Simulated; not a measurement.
Geometry relaxation of Al₁₂HC (part 1 of 3)

System: Al₁₂HC (slab, 14 atoms in the cell).
Method: DFT LDA, scalar-relativistic, plane waves, PAW, PAW set soft_1, spin-polarised.

The structure derives from an entry of the Crystallography Open Database. The input holds or restrains some coordinates. Forces given for the steps count only the free coordinates.

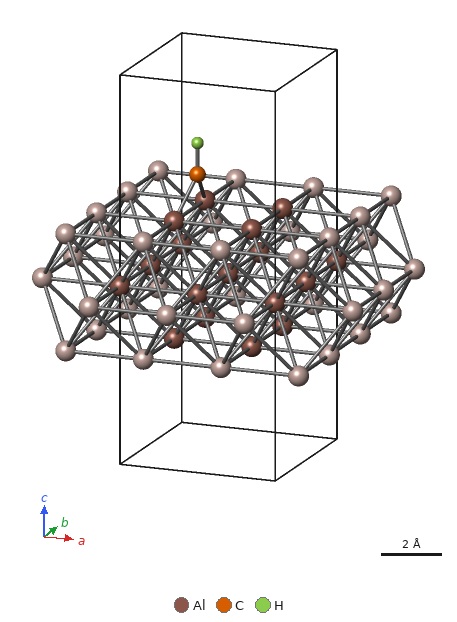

**Figure 1.** The structure as given in the input (ball-and-stick view of the cell of the calculation, with the vacuum cut short, seen slightly off an axis; neighbours outside the cell are drawn fainter). An atom can appear more than once, as a periodic image.

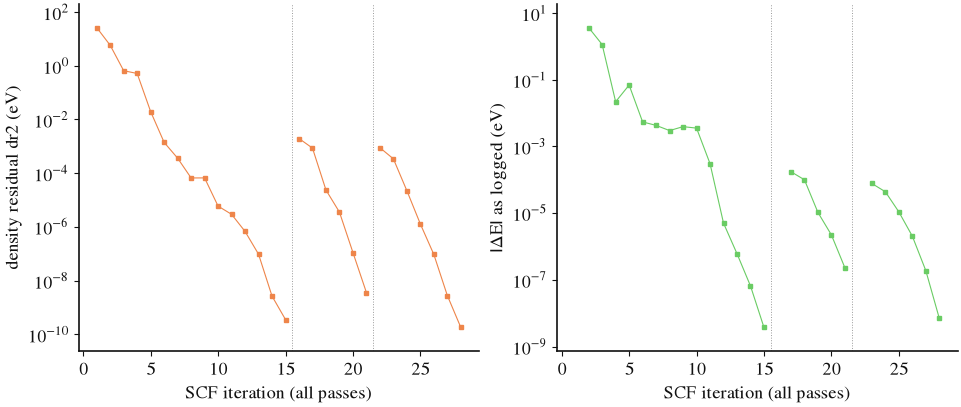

**Figure 2.** Convergence of the self-consistent field: density residual dr2 and size of the energy change against the SCF iteration. The dotted lines part the SCF passes of the relaxation: geometry steps, rejected trials and re-solves on a re-selected basis. The passes take 15, 6 and 7 iterations.

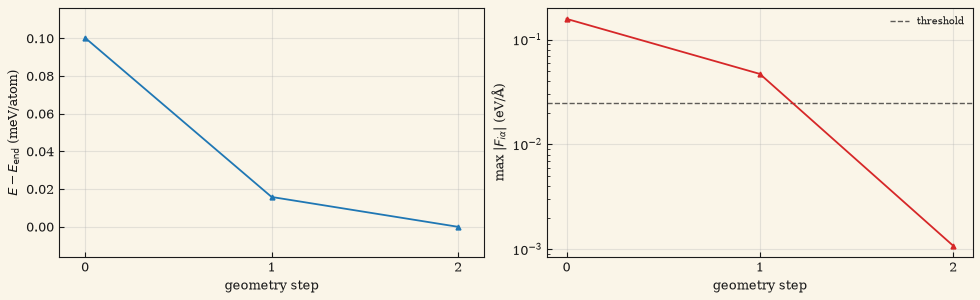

**Figure 3.** Progress of the restrained relaxation, step by step (the first geometry is step 0 here and step 1 in the log).

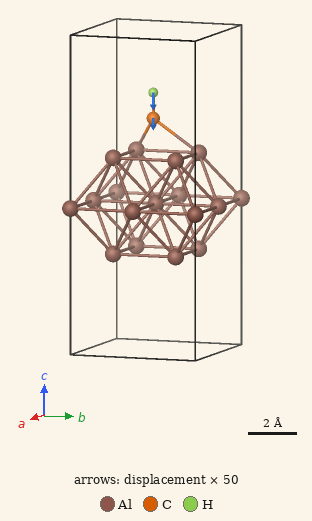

**Figure 4.** The starting structure with the displacements as blue arrows, magnified 50 times (ball-and-stick view of the cell of the calculation, with the vacuum cut short, seen slightly off an axis). The largest move is that of H14, 0.015 Å. Largest moves by element: H 0.015 Å, C 0.010 Å. Al stays in place. The lattice vectors keep their values. Distances before and after: Al9–C13 1.785 → 1.777 Å, Al10–C13 2.415 → 2.409 Å, C13–H14 1.100 → 1.095 Å. Over 2 geometry steps the energy falls by 0.1 meV per atom. Largest force component: 0.16 eV/Å at the start, 0.0011 eV/Å at the end. (Atoms are counted from 1 in the order of the input.)

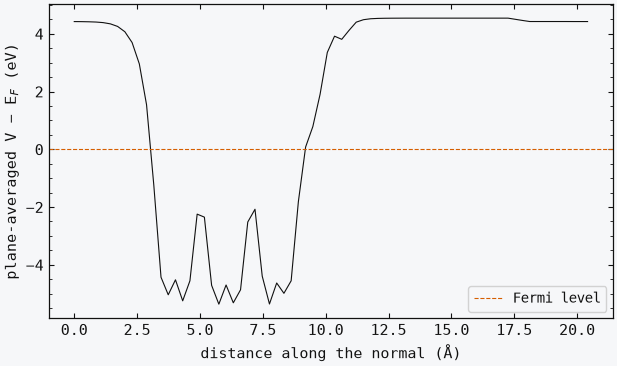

**Figure 5.** Plane average of the electrostatic potential energy of an electron across the cell, from the Fermi level. The vacuum level lies 4.54 eV above the Fermi level on the upper side and 4.42 eV on the lower.

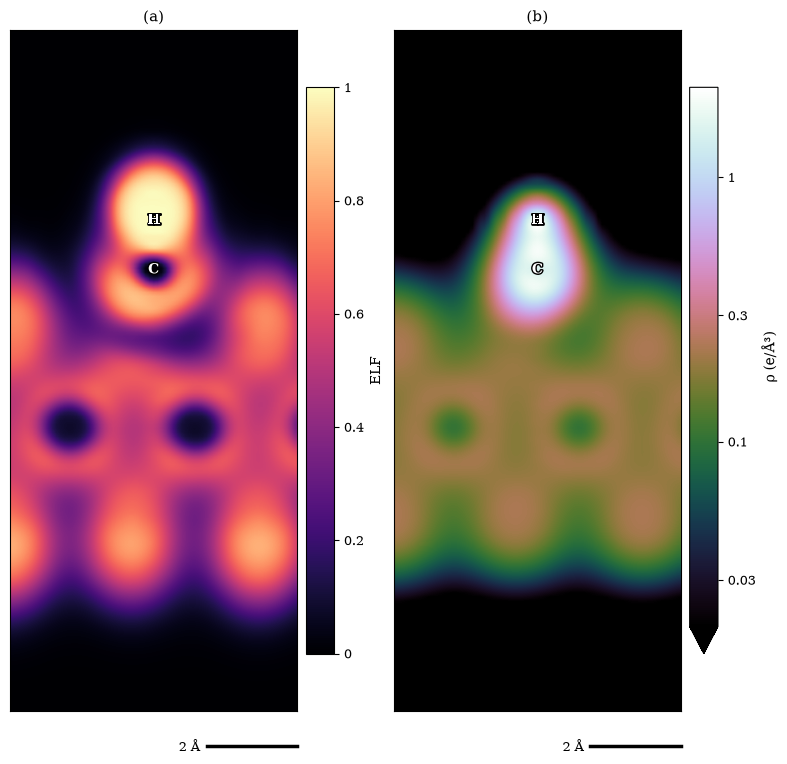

**Figure 6.** (a) ELF; (b) valence electron density on the (010) plane of the calculation cell, a cut from vacuum to vacuum. Atoms in the plane: C and H. The density dies away to nearly zero in the vacuum. In a PAW calculation such maps are meaningful between the atoms, not at the nuclei.

The input and output of the run follow.

## Input file
```yaml
crystal:
  lattice:
    - [5.634373102, 0.0, 0.0]
    - [0.0, 5.634373102, 0.0]
    - [0.0, 0.0, 20.7039189548]
  atoms:
    - { symbol: Al, position: [0.25, 0.25, 0.193200138] }
    - { symbol: Al, position: [0.25, 0.75, 0.193200138] }
    - { symbol: Al, position: [0.75, 0.25, 0.193200138] }
    - { symbol: Al, position: [0.75, 0.75, 0.193200138] }
    - { symbol: Al, position: [0.0, 0.0, 0.2922907177] }
    - { symbol: Al, position: [0.0, 0.5, 0.2922907177] }
    - { symbol: Al, position: [0.5, 0.0, 0.2922907177] }
    - { symbol: Al, position: [0.5, 0.5, 0.2922907177] }
    - { symbol: Al, position: [0.25, 0.25, 0.3914195652] }
    - { symbol: Al, position: [0.25, 0.75, 0.3914195652] }
    - { symbol: Al, position: [0.75, 0.25, 0.3914195652] }
    - { symbol: Al, position: [0.75, 0.75, 0.3914195652] }
    - { symbol: C, position: [0.3333333333, 0.4166666667, 0.4611501909], spin: 1.0 }
    - { symbol: H, position: [0.3333333333, 0.4166666667, 0.5142802288] }
basis:
  ecutwfc: 420
kpoints:
  mp_grid: { grid: [5, 5, 1] }
hamiltonian:
  xc: lda
  pseudopotentials: { kind: paw, paw: { folder: soft_1 } }
scf:
  occupations: { method: gaussian, width: 0.1 }
output:
  forces: true
  eigenvalues: true
  populations: true
  write_density: true
  write_potential: true
  elf: true
  volumetric_format: npy
magnetization:
  spin_polarized: true
relax:
  adjacent_minimum: "off"
  f_tol: 0.025
  max_steps: 16
  constraints:
    - { sites: [0, 1, 2, 3, 4, 5, 6, 7, 8, 9, 10, 11] }
    - { sites: [12, 13], fix: xy }
efield:
  axis: 3
  dipole_correction: true
  ramp_width: 0.04
```

Command:
```bash
dft run input.yaml --threads 1 --pin off --max-ram 3072MiB --backend cpu --events-out ev --progress --plain --runs-dir out
```

## Output
```
Warning: [file] the record states the generating functional pbe (its physics header spells it `PBE`), which answers neither for hamiltonian.xc's functional nor for the lda family's — results may be inconsistent (PPs are generated against a specific XC)
Warning: [file] the record states the generating functional pbe (its physics header spells it `PBE`), which answers neither for hamiltonian.xc's functional nor for the lda family's — results may be inconsistent (PPs are generated against a specific XC)
Warning: [file] the record states the generating functional pbe (its physics header spells it `PBE`), which answers neither for hamiltonian.xc's functional nor for the lda family's — results may be inconsistent (PPs are generated against a specific XC)
Engine: dft, aarch64-unknown-linux-gnu
Pseudopotentials: kind: paw
Pseudopotential: Al, paw, valence charge 3, recommended cutoff 420 eV (normal), [file]
Pseudopotential: C, paw, valence charge 4, recommended cutoff 420 eV (normal), [file]
Pseudopotential: H, paw, valence charge 1, recommended cutoff 420 eV (normal), [file]
Functional definition: SPW92
  exchange = slater_x
  correlation = pw_c
Crystal: 14 atoms, lattice volume = 657.270 Å³
Basis set: ecut = 420 eV, 12865 PW (Γ)
Bands: 35, of which v1, the nominal top of the filled ones, is band 21 counted from 1 (20 counted from 0)
Symmetry: 1 space group operations
k-points: 13 of 25 (time reversal used)
Non-local potential: Al, projectors of the file, l = 0: 2, l = 1: 2, l = 2: 1
Non-local potential: C, projectors of the file, l = 0: 2, l = 1: 2, l = 2: 1
Non-local potential: H, projectors of the file, l = 0: 2, l = 1: 1
PAW form: soft (Blöchl's): semilocal exchange-correlation on the pseudo side does not see the compensation charge
PAW frozen core: Al, regenerated for the run's functional, and the local potential with it (the file was generated under x = pbe(κ = 0.804, μ = 0.2195149727645171), c = pbe(β = 0.06672455060314922))
PAW frozen core: C, regenerated for the run's functional, and the local potential with it (the file was generated under x = pbe(κ = 0.804, μ = 0.2195149727645171), c = pbe(β = 0.06672455060314922))
PAW one-centre angular grid: Al, 110 points (default); XC on 64 Gauss nodes
PAW one-centre angular grid: C, 110 points (default); XC on 64 Gauss nodes
PAW one-centre angular grid: H, 110 points (default); XC on 64 Gauss nodes
Initial density: superposition of atomic densities (neutral atoms: chi_scale 0, normalization atom)
Starting moments: Σ|m| = 1 μB on 1 of 14 sites
Initial wavefunctions: pseudopotential atomic-orbital guess
Functional: x = slater, c = lda
SCF iter   1: F=—  HF=-6411.448037 eV  |F-HF|=—  |Δ(HF+E_count)|=         —  Δρ=2.33e-2 (↑1.44e-2 ↓2.33e-2)  dr2=2.63e1  dr2_m=1.73e-1  M=0.106 μB ∫|m|=0.365 μB  β_m=0.30  ethr=3.10e-3  p=-0.000 e·Å  D=-3.29e-7 V/Å  ΔV_dip=0.00 eV  dr2_dipole=3.14e0  V_vac-E_F(+/−)=6.77/6.77 eV  ⟨swp⟩=9.2  Hψ=5903  notcnv=0  defer=5
efield: sawtooth ramp at fractional position 0.8337 (placed from the atoms, in the widest stretch of the axis that holds none; the zero of the levels goes with the place), width 0.0400; the density the first Hamiltonian is built on has a dipole p = -0.000 e·Å; the dipole correction subtracts the counter field D = -3.29e-7 V/Å, which shifts the + side's vacuum level by +0.00 eV against the − side's; the planar-averaged density in the ramp window peaks in size at 5.7e-7 e/Å³
preconditioner: auto → LDOS  [metal: Δε(μ)=0.049 eV  Ē_g=6.823 eV  σ=0.100 eV  W_gap=0.27  n_scr=66 (ndim 8)  ℏωp=9.2 eV  f_vac=0.511  D(μ)=3.08/eV (n_scr^D=6)]
spin=Collinear: LDOS preconditioning applied to the charge; magnetization (m = ρ↑ − ρ↓) channel mixes plain (no charge-response kernel on spin).
SCF iter   2: F=—  HF=-6407.804365 eV  |F-HF|=—  |Δ(HF+E_count)|=    3.64e0  Δρ=1.18e-2 (↑6.96e-3 ↓1.18e-2)  dr2=5.78e0  dr2_m=7.16e-2  M=0.122 μB ∫|m|=0.354 μB  β_m=0.30  ethr=3.10e-3  p=-0.040 e·Å  D=-1.11e-2 V/Å  ΔV_dip=0.23 eV  dr2_dipole=4.18e-1  V_vac-E_F(+/−)=6.01/5.78 eV  ⟨swp⟩=2.6  Hψ=1905  notcnv=0  defer=179  κ⁻¹=1.0e0(r=1)
SCF iter   3: F=—  HF=-6406.677365 eV  |F-HF|=—  |Δ(HF+E_count)|=    1.13e0  Δρ=4.66e-3 (↑4.66e-3 ↓3.49e-3)  dr2=6.53e-1  dr2_m=3.72e-2  M=0.210 μB ∫|m|=0.330 μB  β_m=0.30  ethr=3.10e-3  p=-0.060 e·Å  D=-1.66e-2 V/Å  ΔV_dip=0.34 eV  dr2_dipole=1.37e-1  V_vac-E_F(+/−)=5.09/4.75 eV  ⟨swp⟩=2.8  Hψ=1650  notcnv=0  defer=184  κ⁻¹=5.0e-3(r=2)
SCF iter   4: F=—  HF=-6406.655589 eV  |F-HF|=—  |Δ(HF+E_count)|=   2.18e-2  Δρ=4.27e-3 (↑1.57e-3 ↓4.27e-3)  dr2=5.15e-1  dr2_m=2.44e-2  M=0.162 μB ∫|m|=0.277 μB  β_m=0.30  ethr=1.59e-3  p=-0.007 e·Å  D=-1.99e-3 V/Å  ΔV_dip=0.04 eV  dr2_dipole=8.67e-2  V_vac-E_F(+/−)=4.86/4.82 eV  ⟨swp⟩=2.1  Hψ=1272  notcnv=0  defer=186  κ⁻¹=3.6e-3(r=3)
SCF iter   5: F=—  HF=-6406.586556 eV  |F-HF|=—  |Δ(HF+E_count)|=   6.90e-2  Δρ=1.85e-3 (↑1.51e-3 ↓1.85e-3)  dr2=1.96e-2  dr2_m=1.51e-2  M=0.165 μB ∫|m|=0.250 μB  β_m=0.30  ethr=1.26e-3  p=-0.010 e·Å  D=-2.78e-3 V/Å  ΔV_dip=0.06 eV  dr2_dipole=4.83e-3  V_vac-E_F(+/−)=4.57/4.52 eV  ⟨swp⟩=2.2  Hψ=1186  notcnv=0  defer=186  κ⁻¹=1.2e-4(r=4)
SCF iter   6: F=—  HF=-6406.591973 eV  |F-HF|=—  |Δ(HF+E_count)|=   5.42e-3  Δρ=1.37e-3 (↑1.26e-3 ↓1.37e-3)  dr2=1.40e-3  dr2_m=1.03e-2  M=0.144 μB ∫|m|=0.219 μB  β_m=0.30  ethr=4.78e-5  p=-0.018 e·Å  D=-5.08e-3 V/Å  ΔV_dip=0.11 eV  dr2_dipole=1.63e-4  V_vac-E_F(+/−)=4.56/4.45 eV  ⟨swp⟩=2.3  Hψ=1222  notcnv=0  defer=186  κ⁻¹=1.3e-5(r=5)
SCF iter   7: F=—  HF=-6406.596229 eV  |F-HF|=—  |Δ(HF+E_count)|=   4.26e-3  Δρ=1.13e-3 (↑1.13e-3 ↓1.05e-3)  dr2=3.62e-4  dr2_m=7.15e-3  M=0.127 μB ∫|m|=0.192 μB  β_m=0.30  ethr=3.42e-6  p=-0.019 e·Å  D=-5.36e-3 V/Å  ΔV_dip=0.11 eV  dr2_dipole=9.04e-6  V_vac-E_F(+/−)=4.54/4.43 eV  ⟨swp⟩=2.2  Hψ=1317  notcnv=0  defer=186  κ⁻¹=4.4e-6(r=6)
SCF iter   8: F=—  HF=-6406.599210 eV  |F-HF|=—  |Δ(HF+E_count)|=   2.98e-3  Δρ=9.37e-4 (↑8.96e-4 ↓9.37e-4)  dr2=6.63e-5  dr2_m=5.06e-3  M=0.111 μB ∫|m|=0.167 μB  β_m=0.64  ethr=8.84e-7  p=-0.020 e·Å  D=-5.56e-3 V/Å  ΔV_dip=0.12 eV  dr2_dipole=1.13e-5  V_vac-E_F(+/−)=4.54/4.43 eV  ⟨swp⟩=2.0  Hψ=1265  notcnv=0  defer=186
Mixer restart at iter 8: flushing history
spin-set hold released at iteration 8 (site moments contracting): the magnetisation degrees of freedom join the quasi-Newton model from the next iteration; the mixer history was flushed
SCF iter   9: F=—  HF=-6406.603124 eV  |F-HF|=—  |Δ(HF+E_count)|=   3.91e-3  Δρ=6.27e-4 (↑5.87e-4 ↓6.27e-4)  dr2=6.66e-5  dr2_m=2.22e-3  M=0.082 μB ∫|m|=0.123 μB  β_m=0.61  ethr=3.81e-8  p=-0.020 e·Å  D=-5.61e-3 V/Å  ΔV_dip=0.12 eV  dr2_dipole=1.23e-5  V_vac-E_F(+/−)=4.54/4.43 eV  ⟨swp⟩=33.7  Hψ=13535  notcnv=0
density mixer auto → msr1: a metal under ldos (density of states about μ 0.84 of a free-electron gas's, 66 screened modes)
SCF iter  10: F=—  HF=-6406.606651 eV  |F-HF|=—  |Δ(HF+E_count)|=   3.53e-3  Δρ=1.34e-4 (↑1.25e-4 ↓1.34e-4)  dr2=5.93e-6  dr2_m=1.00e-4  M=0.018 μB ∫|m|=0.028 μB  β_m=0.80  ethr=3.81e-8  p=-0.021 e·Å  D=-5.80e-3 V/Å  ΔV_dip=0.12 eV  dr2_dipole=1.04e-6  V_vac-E_F(+/−)=4.54/4.42 eV  ⟨swp⟩=19.1  Hψ=10261  notcnv=0
SCF iter  11: F=—  HF=-6406.606956 eV  |F-HF|=—  |Δ(HF+E_count)|=   3.04e-4  Δρ=2.47e-5 (↑2.37e-5 ↓2.47e-5)  dr2=2.94e-6  dr2_m=3.31e-6  M=0.003 μB ∫|m|=0.004 μB  β_m=0.90  ethr=1.45e-8  p=-0.021 e·Å  D=-5.87e-3 V/Å  ΔV_dip=0.12 eV  dr2_dipole=1.04e-7  V_vac-E_F(+/−)=4.54/4.42 eV  ⟨swp⟩=18.2  Hψ=9893  notcnv=0
SCF iter  12: F=—  HF=-6406.606961 eV  |F-HF|=—  |Δ(HF+E_count)|=   5.00e-6  Δρ=8.25e-6 (↑7.31e-6 ↓8.25e-6)  dr2=6.78e-7  dr2_m=3.07e-7  M=0.001 μB ∫|m|=0.001 μB  β_m=0.91  ethr=7.17e-9  p=-0.021 e·Å  D=-5.87e-3 V/Å  ΔV_dip=0.12 eV  dr2_dipole=1.35e-9  V_vac-E_F(+/−)=4.54/4.42 eV  ⟨swp⟩=14.2  Hψ=7554  notcnv=0
SCF iter  13: F=—  HF=-6406.606962 eV  |F-HF|=—  |Δ(HF+E_count)|=   6.07e-7  Δρ=2.39e-6 (↑2.27e-6 ↓2.39e-6)  dr2=9.63e-8  dr2_m=2.53e-8  M=0.000 μB ∫|m|=0.000 μB  β_m=0.88  ethr=1.65e-9  p=-0.021 e·Å  D=-5.88e-3 V/Å  ΔV_dip=0.12 eV  dr2_dipole=7.68e-11  V_vac-E_F(+/−)=4.54/4.42 eV  ⟨swp⟩=12.3  Hψ=6610  notcnv=0
iter 14 did not close the SCF: its close was put off for the exchange–correlation potential of the local minority spin (scf_convergence_deferred on its scf_iter line)
SCF iter  14: F=-6406.606962 eV  HF=-6406.606962 eV  |F-HF|=1.62e-9  |Δ(HF+E_count)|=   6.55e-8  Δρ=5.85e-7 (↑5.85e-7 ↓4.56e-7)  dr2=2.65e-9  dr2_m=1.38e-9  M=0.000 μB ∫|m|=0.000 μB  β_m=0.85  ethr=2.35e-10  p=-0.021 e·Å  D=-5.88e-3 V/Å  ΔV_dip=0.12 eV  dr2_dipole=6.12e-12  V_vac-E_F(+/−)=4.54/4.42 eV  ⟨swp⟩=10.2  Hψ=5780  notcnv=0
SCF iter  15: F=-6406.606962 eV  HF=-6406.606962 eV  |F-HF|=1.61e-10  |Δ(HF+E_count)|=   3.74e-9  Δρ=1.32e-7 (↑1.26e-7 ↓1.32e-7)  dr2=3.54e-10  dr2_m=7.77e-11  M=0.000 μB ∫|m|=0.000 μB  ethr=6.47e-12  p=-0.021 e·Å  D=-5.88e-3 V/Å  ΔV_dip=0.12 eV  dr2_dipole=4.59e-11  V_vac-E_F(+/−)=4.54/4.42 eV  ⟨swp⟩=6.2  Hψ=5032  notcnv=0
WARN: the starting moments were not kept: the SCF closed with an absolute magnetisation of 1.8e-5 μB, where they sum to 1 μB in size (1 site). That is at most 0.1 of that sum. Measured as dr2_m measures the in/out step, that magnetisation stands 1.8e-11 eV from none, at or under the dr2_threshold of 1.6e-5 eV: it is no larger than a step whose dr2_m would equal this threshold. The system may hold no moment; this SCF shows only that its start led to no more than that. To try another start: raise the starting moments (crystal.atoms[].spin, magnetization.per_species, magnetization.initial_magnetization, or on a non-collinear deck that types none of these the spinor_matrix: blocks that start its atoms; where the total moment is fixed, keep their sum and leave initial_magnetization as it is; typed ones take the place of any that the run laid by itself, positive ones on a crystal's lanthanoids without a Hubbard term where scf.initial_density.shell_occupations: [] is typed) or, if the notice of its spin-set hold's release reads "site moments contracting" or "site moments show no strong build", lengthen the hold (scf.mixing.spin_hold: { on: { confirm: 4 } }). Each may lead to a state that holds a moment. A second SCF, from the converged charge density, with the starting moments and any scf.initial_density.shell_occupations laid on it anew, would have followed, and was not run: the deck does not ask for one (magnetization.retry_lost_moments is false, the default). To let it run, set magnetization.retry_lost_moments: true and run the deck again, where that key's refused combinations let it; where memory then withholds it, that run's warning says so.
SCF 1 converged in 15 iterations: F = -6406.606962 eV  dr2 = 3.54e-10
  greatest PAW one-centre occupation: 0.667 electrons in one spin orbital (limit 2), on the C atom at site 12 (counted from 0), in its partial waves of l = 0
relax step   1: F+E_penalty+E_count = -6406.60696158 eV  Δ(F+E_penalty+E_count) = +0.000e0 eV  max|allowed force component| = 1.574e-1 eV/Å  Δτ_max = 0.0000 Å  (15 SCF iters, dr2 threshold 1.56e-5 eV, accepted)
Initial density: handed on by an earlier stage of this run
Starting moments: Σ|m| = 1 μB on 1 of 14 sites; this step starts from the density that it was given
Initial wavefunctions: those handed on with the density
iter 1 solved again at ethr=5.43e-6 eV; its pass at ethr=3.10e-3 eV (dr2=2.23e-3 eV) is discarded
```

Time and hardware: the LDA relaxation behind this (14 atoms in its input) took 4.1 min of wall time on one thread of Arm Neoverse V2, with a peak memory of 0.95 GiB. The host was shared, so the time is rough. The program was a development build.
